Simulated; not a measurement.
## Single-point calculation, with input and output: GaSb

GaSb (2 atoms in the cell), computed with DFT, r2SCAN, plane waves, PAW, no spin polarisation.

The structure derives from a Materials Project entry.

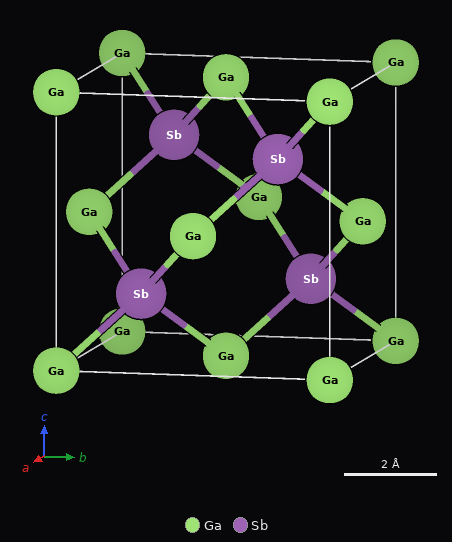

**Figure 1.** The structure as given in the input (ball-and-stick view of the cell 4 times as large as that of the calculation, set on its symmetry axes, seen slightly off an axis). An atom can appear more than once, as a periodic image. Near neighbours in the periodic cell (some may lie outside the picture): Ga has 4 Sb at 2.66 Å; Sb has 4 Ga at 2.66 Å.

Results in brief

```tsv
quantity	value
outcome	converged
space group (tolerance 0.01 Å)	F-43m (216)
electrons treated	28
free energy	−10289.8647 eV
Fermi energy	7.638 eV
gap on the k-point mesh	0.41 eV
pressure	0.00 GPa
largest force (length of the vector)	under 0.001 eV/Å
hardware	8 threads of Intel Xeon @ 2.50GHz (Skylake/Cascade Lake), 192 GiB of memory available, shared host
wall time	2.8 s (CPU time 16 s)
peak memory	0.62 GiB
```

Remarks

Settings chosen away from the usual ones: scf.occupations.method set to cold (from gaussian); scf.occupations.width set to 0.005 (from 0.02); scf.mixing.algorithm set to msr1; scf.mixing.beta set to 0.3; scf.mixing.ndim set to 8.

Input file
```yaml
crystal:
  lattice:
    - [0.0, 3.0661464258, 3.0661464258]
    - [3.0661464258, 0.0, 3.0661464258]
    - [3.0661464258, 3.0661464258, 0.0]
  atoms:
    - { symbol: Ga, position: [0.0, 0.0, 0.0] }
    - { symbol: Sb, position: [0.25, 0.25, 0.25] }
basis:
  ecutwfc: 500
kpoints:
  mp_grid: { grid: [10, 10, 10] }
hamiltonian:
  xc: r2scan
scf:
  occupations: { method: cold, width: 0.005 }
  mixing: { algorithm: msr1, beta: 0.3, ndim: 8 }
output:
  forces: true
  eigenvalues: true
  stress: true
```

Launch command:
```bash
dft run input.yaml --threads 8 --pin off --max-ram 20480MiB --backend cpu --events-out ev --progress --plain --runs-dir out
```

What the program printed
```
Engine: dft, x86_64-unknown-linux-gnu
Pseudopotentials: kind: paw
Pseudopotential: Ga, paw, valence charge 13, recommended cutoff 500 eV (meta_gga), Ga.paw
Pseudopotential: Sb, paw, valence charge 15, recommended cutoff 500 eV (meta_gga), Sb.paw
Functional definition: r2SCAN
  parameter k0 = 0.174
  parameter k1 = 0.065
  parameter a1 = 4.9479
  exchange = r2scan_x(k0 = k0, k1 = k1, a1 = a1)
  correlation = r2scan_c
Crystal: 2 atoms, lattice volume = 57.651 Å³
Basis set: ecut = 500 eV, 1459 PW (Γ), exchange–correlation on 128×128×128 points (64 copies of the dense FFT grid, shifted against one another)
Bands: 18, of which v1, the nominal top of the filled ones, is band 14 counted from 1 (13 counted from 0)
Symmetry: 24 space group operations
Space group: F-43m (ITA 216), of the structure as read, at distance tolerance 3.9e-5 Å
k-points: 47 of 1000 (time reversal used)
Non-local potential: Ga, projectors of the file, l = 0: 2, l = 1: 2, l = 2: 3, l = 3: 1
Non-local potential: Sb, projectors of the file, l = 0: 2, l = 1: 2, l = 2: 2, l = 3: 2
PAW form: soft (Blöchl's): semilocal exchange-correlation on the pseudo side does not see the compensation charge
PAW frozen core: Ga, regenerated for the run's functional (the file was generated under x = pbe(κ = 0.804, μ = 0.2195149727645171), c = pbe(β = 0.06672455060314922))
PAW frozen core: Sb, regenerated for the run's functional (the file was generated under x = pbe(κ = 0.804, μ = 0.2195149727645171), c = pbe(β = 0.06672455060314922))
PAW one-centre angular grid: Ga, 590 points (default); XC on 160 Gauss nodes
PAW one-centre angular grid: Sb, 590 points (default); XC on 160 Gauss nodes
Initial density: superposition of atomic densities (neutral atoms: chi_scale 0, normalization atom), corrected by the library's trained network
Initial wavefunctions: pseudopotential atomic-orbital guess
Functional: x = r2scan, c = r2scan; τ floored in thin density (d = 2e-4 eV/Å³)
SCF iter   1: F=—  HF=-10289.857544 eV  |F-HF|=—  |Δ(HF+E_count)|=         —  Δρ=7.64e-3  dr2=1.47e-2  dr2_τ=3.13e-3  ethr=1.77e-3  ⟨swp⟩=6.2  Hψ=4498  notcnv=0
preconditioner: auto → none  [insulator: Δε(μ)=0.339 eV  Ē_g=15.356 eV  σ=0.005 eV  W_gap=1.00  n_scr=14 (ndim 8)  ℏωp=20.7 eV  f_vac=0.096  D(μ)=0.00/eV (n_scr^D=0)  ε∞_Penn≈2.8]
SCF iter   2: F=—  HF=-10289.863845 eV  |F-HF|=—  |Δ(HF+E_count)|=   6.30e-3  S|Δr|=    0.00e0  Δρ=3.64e-3  dr2=2.54e-3  dr2_τ=3.32e-5  ethr=5.27e-5  ⟨swp⟩=2.5  Hψ=1865  notcnv=0
SCF iter   3: F=—  HF=-10289.864434 eV  |F-HF|=—  |Δ(HF+E_count)|=   5.89e-4  S|Δr|=    0.00e0  Δρ=1.93e-3  dr2=7.23e-4  dr2_τ=1.19e-5  ethr=9.08e-6  ⟨swp⟩=3.0  Hψ=1431  notcnv=0
SCF iter   4: F=—  HF=-10289.864722 eV  |F-HF|=—  |Δ(HF+E_count)|=   2.88e-4  S|Δr|=    0.00e0  Δρ=9.04e-5  dr2=3.08e-6  dr2_τ=3.36e-8  ethr=2.58e-6  ⟨swp⟩=2.0  Hψ=1203  notcnv=0
SCF iter   5: F=—  HF=-10289.864718 eV  |F-HF|=—  |Δ(HF+E_count)|=   4.38e-6  S|Δr|=    0.00e0  Δρ=2.28e-5  dr2=2.23e-7  dr2_τ=1.76e-9  ethr=1.10e-8  ⟨swp⟩=2.0  Hψ=1262  notcnv=0
SCF iter   6: F=-10289.864718 eV  HF=-10289.864718 eV  |F-HF|=2.57e-8  |Δ(HF+E_count)|=   7.89e-8  S|Δr|=    0.00e0  Δρ=5.88e-6  dr2=2.56e-8  dr2_τ=4.19e-10  ethr=3.57e-10  ⟨swp⟩=6.0  Hψ=3734  notcnv=0
SCF 1 converged in 6 iterations: F = -10289.864718 eV  dr2 = 2.56e-8
  greatest PAW one-centre occupation: 0.993 electrons in one spin orbital (limit 2), on the Ga atom at site 0 (counted from 0), in its partial waves of l = 2
```

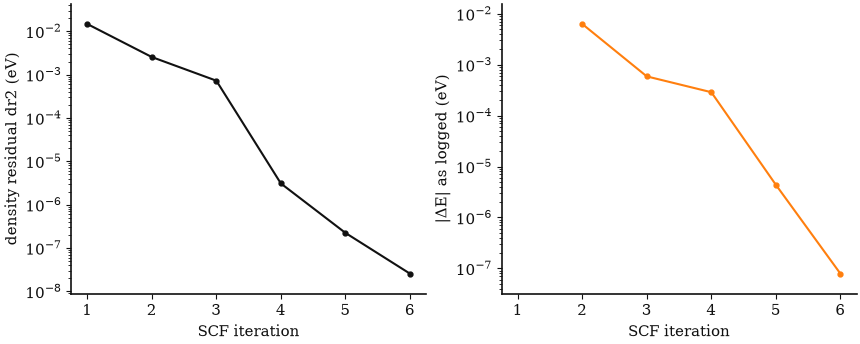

**Figure 2.** Convergence of the self-consistent field: density residual dr2 and size of the energy change against the SCF iteration. The residual falls at every step.

```
SCF converged after 6 iterations
Stability not checked: this state was not tested for a lower state beside it, because cold or Methfessel-Paxton smearing, or corrected tetrahedra, fill the levels in a way that the test cannot read (fill_not_monotonic; see scf.lower_state_search)
Free energy (F): -10289.864718 eV
Harris-Foulkes:  -10289.864718 eV  (|F-HF|=2.57e-8)
Internal energy: -10289.864718 eV  (E = F + TS)
E sigma→0 (E₀):  -10289.864718 eV
Fermi energy:    7.637752 eV
Step filling:    the computed levels leave a gap of 0.4125 eV = 82.5 smearing widths at the electron count; against every level under it full and every level over it empty, smearing changes F+E_penalty+E_count by +0.00e0 meV and its σ→0 estimate by +0.00e0 meV
--- Per-component energies (eV) ---
  E_band       = -281.785192
  E_kinetic    = 321.367711
  E_local      = -3926.262590  (includes V_loc(G=0)·N_el)
  E_nonlocal   = 790.218316
  E_hartree    = 1808.792086
  E_xc         = -189.229996
  E_vxc        = -161.630055  (∫ρ·V_xc dr)
  E_paw        = -6606.496744  (= ΣΔE_a)
  E_vpaw       = -933.132631  (= ΣTr[D̂ρ^β])
  E_aug_tail   = -0.000037  (compensation charges beyond the density's cutoff)
  E_vtau       = 10.063950  (kinetic-family band-sum trace: ∫τ·v_τ [+ j·A + Jᵃ·Aᵃ] dr)
  E_ewald      = -2488.106432
  E_core_change = -0.147033  (= ΣΔE_core)
  E_smearing   = -0.000000  (= −TS)
  E_closure    = 0.000000  (closes the sum)
  Σ components = -10289.864718   (vs F -10289.864718, Δ=0.00e0)
--- Forces (eV/Å), atoms counted from 1 ---
  atom   1  Ga     0.00000000    -0.00000000    -0.00000000
  atom   2  Sb    -0.00000000     0.00000000    -0.00000000
  max |Σ_I F_I| component: 1.85e-17 eV/Å
--- Stress (GPa, compression-positive) ---
       -0.000588      -0.000000      -0.000000
       -0.000000      -0.000588       0.000000
       -0.000000       0.000000      -0.000588
  P = ⅓ Tr σ = -0.0006 GPa (-0.006 kbar)
--- Band table (eV; the first three rows and the last of 47) ---
  k-point 0: bands = ["-22.0565", "-22.0565", "-22.0565", "-22.0320", "-22.0320", "-8.0349", "-8.0349", "-8.0349", "-7.9795", "-7.9795", "-4.4473", "7.4280", "7.4280", "7.4280", "7.8405", "10.4232", "10.4232", "10.4232"]
  k-point 1: bands = ["-22.0564", "-22.0562", "-22.0562", "-22.0320", "-22.0320", "-8.0378", "-8.0336", "-8.0336", "-7.9797", "-7.9797", "-4.3396", "5.9110", "7.2515", "7.2515", "8.6799", "10.6679", "10.6679", "10.8723"]
  k-point 2: bands = ["-22.0562", "-22.0554", "-22.0554", "-22.0318", "-22.0318", "-8.0455", "-8.0302", "-8.0302", "-7.9800", "-7.9800", "-4.0261", "4.1652", "6.8856", "6.8856", "8.6505", "11.1439", "11.1439", "12.2422"]
  k-point 46: bands = ["-22.0565", "-22.0530", "-22.0498", "-22.0327", "-22.0296", "-8.0778", "-8.0141", "-8.0097", "-7.9867", "-7.9795", "-1.8314", "0.5586", "4.0509", "4.2605", "10.8307", "11.1485", "13.2191", "13.2339"]
```

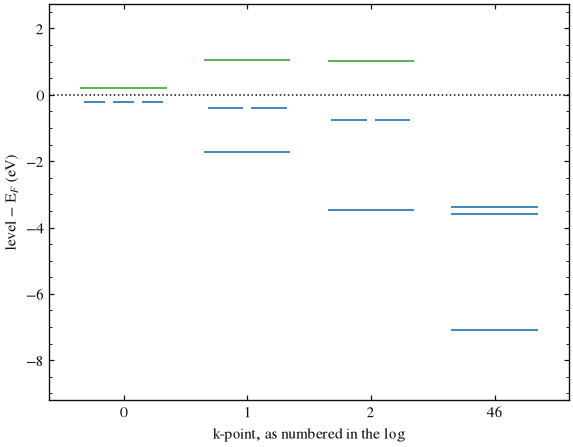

**Figure 3.** Kohn–Sham levels near the Fermi level (dotted) at the few k-points that the log prints; levels within 0.02 eV of each other stand side by side. Among these points the highest filled and lowest empty levels are 0.41 eV apart, which is the gap on the mesh.
